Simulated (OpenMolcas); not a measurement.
At⁺: multiconfigurational calculation

System: At⁺.
Method: state-averaged XMS-CASPT2, IPEA shift 0, imaginary shift 0.1 hartree, closed shells 5d 6s correlated, active space 4 electrons in the shell 6p, basis ANO-RCC-VQZP, DKH2 scalar Hamiltonian, spin-orbit coupling by RASSI with atomic mean-field integrals (OpenMolcas).

**Input file**
```
&GATEWAY
Coord
1

At 0.0 0.0 0.0
Basis=ANO-RCC-VQZP
Group=XYZ
NoMove
AngMom=0.0 0.0 0.0
AMFI
&SEWARD
&RASSCF
FileOrb=start.orb
Symmetry=1
Spin=3
nActEl=4 0 0
Inactive=21 19
Ras2=0 3
CIRoot=3 3 1
SDav=3
CIMx=300
Iter=120 100
PrWF=0.3
OrbListing=Nothing
MaxOrb=0
Atom
>>> COPY $Project.JobIph JOB001
&RASSCF
FileOrb=start.orb
Symmetry=1
Spin=1
nActEl=4 0 0
Inactive=21 19
Ras2=0 3
CIRoot=6 6 1
SDav=6
CIMx=300
Iter=120 100
PrWF=0.3
OrbListing=Nothing
MaxOrb=0
Atom
>>> COPY $Project.JobIph JOB002
&RASSI
NrOfJobIphs=2 3 6
1 2 3
1 2 3 4 5 6
IphNames
JOB001
JOB002
EJob
SpinOrbit
DIPRint=1.0
SOCoupling=1000.0
Subsets=2
MEES
Property=10
'ANGMOM' 1 'ANGMOM' 2 'ANGMOM' 3 'MLTPL  1' 1 'MLTPL  1' 2 'MLTPL  1' 3
'AMFI' 1 'AMFI' 2 'AMFI' 3 'MLTPL  2' 6
SOProperty=3
'ANGMOM' 1 'ANGMOM' 2 'ANGMOM' 3
>>> COPY JOB001 $Project.JobIph
&CASPT2
XMultistate=3 1 2 3
Frozen=15 19
IPEA=0.0
Imaginary=0.1
MaxIter=60
WThr=0.0 0.3 0.05
PrWF=0.5
NoMix
>>> COPY JOB002 $Project.JobIph
&CASPT2
XMultistate=6 1 2 3 4 5 6
Frozen=15 19
IPEA=0.0
Imaginary=0.1
MaxIter=60
WThr=0.0 0.3 0.05
PrWF=0.5
NoMix
```

The file start.orb holds starting orbitals from an earlier step. A driver script formed the levels outside the program, from RASSI's spin-orbit matrix and the CASPT2 energies (for multi-state variants, the effective Hamiltonian), averaged over the components of each term or state. The log and the time are those of the CASPT2 step.

**Log (extracts)**
```
--- CASPT2 ---
Orbital specifications:
      -----------------------

      Symmetry species                           1   2
                                                ag  au
      Frozen orbitals                           15  19
      Inactive orbitals                          6   0
      Active orbitals                            0   3
      Secondary orbitals                        45  30
      Deleted orbitals                           0   0
      Number of basis functions                 66  52
Type of calculation                        XMS-CASPT2
      Fock operator                              state-average
      IPEA shift                                 0.00
      Real shift                                 0.00
      Imaginary shift                            0.10
      The input orbitals will be transformed to quasi-canonical
      The input states will be rotated to diagonalize the Fock operator
Reference energy:      -22845.1013326469
      E2 (Non-variational):      -0.5843669031
      Shift correction:          -0.0004546036
      E2 (Variational):          -0.5848215068
      Total energy:          -22845.6861541537
      Residual norm:              0.0000001805
      Reference weight:           0.89042
      Contributions to the CASPT2 correlation energy
      Active & Virtual Only:         -0.0479218850
      One Inactive Excited:          -0.1540531469
      Two Inactive Excited:          -0.3823918713
Reference energy:      -22845.1013326469
      E2 (Non-variational):      -0.5843669032
      Shift correction:          -0.0004546036
      E2 (Variational):          -0.5848215068
      Total energy:          -22845.6861541537
      Residual norm:              0.0000001805
      Reference weight:           0.89042
      Contributions to the CASPT2 correlation energy
      Active & Virtual Only:         -0.0479218850
      One Inactive Excited:          -0.1540531469
      Two Inactive Excited:          -0.3823918713
::    XMS-CASPT2 Root  1     Total energy: -22845.68615415
::    XMS-CASPT2 Root  2     Total energy: -22845.68615415
::    XMS-CASPT2 Root  3     Total energy: -22845.68615415
--- CASPT2 ---
Orbital specifications:
      -----------------------

      Symmetry species                           1   2
                                                ag  au
      Frozen orbitals                           15  19
      Inactive orbitals                          6   0
      Active orbitals                            0   3
      Secondary orbitals                        45  30
      Deleted orbitals                           0   0
      Number of basis functions                 66  52
Type of calculation                        XMS-CASPT2
      Fock operator                              state-average
      IPEA shift                                 0.00
      Real shift                                 0.00
      Imaginary shift                            0.10
      The input orbitals will be transformed to quasi-canonical
      The input states will be rotated to diagonalize the Fock operator
Reference energy:      -22845.0540441430
      E2 (Non-variational):      -0.5960001780
      Shift correction:          -0.0004915635
      E2 (Variational):          -0.5964917416
      Total energy:          -22845.6505358846
      Residual norm:              0.0000000750
      Reference weight:           0.88557
      Contributions to the CASPT2 correlation energy
      Active & Virtual Only:         -0.0590732344
      One Inactive Excited:          -0.1483344913
      Two Inactive Excited:          -0.3885924523
Reference energy:      -22845.0540441428
      E2 (Non-variational):      -0.5937075481
      Shift correction:          -0.0005000760
      E2 (Variational):          -0.5942076241
      Total energy:          -22845.6482517670
      Residual norm:              0.0000000725
      Reference weight:           0.88561
      Contributions to the CASPT2 correlation energy
      Active & Virtual Only:         -0.0553318738
      One Inactive Excited:          -0.1546666402
      Two Inactive Excited:          -0.3837090341
::    XMS-CASPT2 Root  1     Total energy: -22845.64825683
::    XMS-CASPT2 Root  2     Total energy: -22845.64825177
::    XMS-CASPT2 Root  3     Total energy: -22845.64825139
::    XMS-CASPT2 Root  4     Total energy: -22845.64825068
::    XMS-CASPT2 Root  5     Total energy: -22845.64821847
::    XMS-CASPT2 Root  6     Total energy: -22845.58460371
```

**Spin-orbit levels, grouped by J and assigned**

| Configuration | Level | E (cm⁻¹) | LS purity (%) | Landé g |
| --- | --- | --- | --- | --- |
| 6p⁴ | ³P₂ | 0 | 80 | 1.399 |
| 6p⁴ | ³P₀ | 9,964 | 58 | – |
| 6p⁴ | ³P₁ | 20,810 | 100 | 1.501 |
| 6p⁴ | ¹D₂ | 26,950 | 80 | 1.102 |
| 6p⁴ | ¹S₀ | 53,940 | 58 | – |

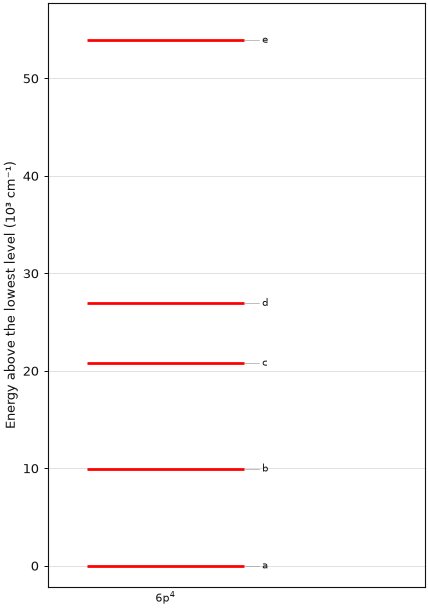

Fig. 1: The lowest computed levels of At⁺ (astatine, Z = 85), 5 of them lettered. a: 6p⁴ ³P₂ at 0; b: 6p⁴ ³P₀ at 9,960 cm⁻¹; c: 6p⁴ ³P₁ at 20,800 cm⁻¹; d: 6p⁴ ¹D₂ at 27,000 cm⁻¹; e: 6p⁴ ¹S₀ at 53,900 cm⁻¹.

**Summary**

- outcome: converged
- lowest level: 6p⁴ ³P₂
- first excited level: 6p⁴ ³P₀, 9,964 cm⁻¹
- energy of the lowest spin-free term: −22845.68615 hartree
- energy of the lowest spin-orbit level: −22845.74605 hartree
- CASPT2 correlation energy: −0.5848 hartree
- largest spread among components of a term: 8.4 cm⁻¹
- lowest reference weight: 0.886
- hardware: 1 CPU thread, shared host
- wall time: 2 s

**Remarks**

To bear in mind: spin-orbit splittings of 6p ions too small; only configurations of the active space are included.
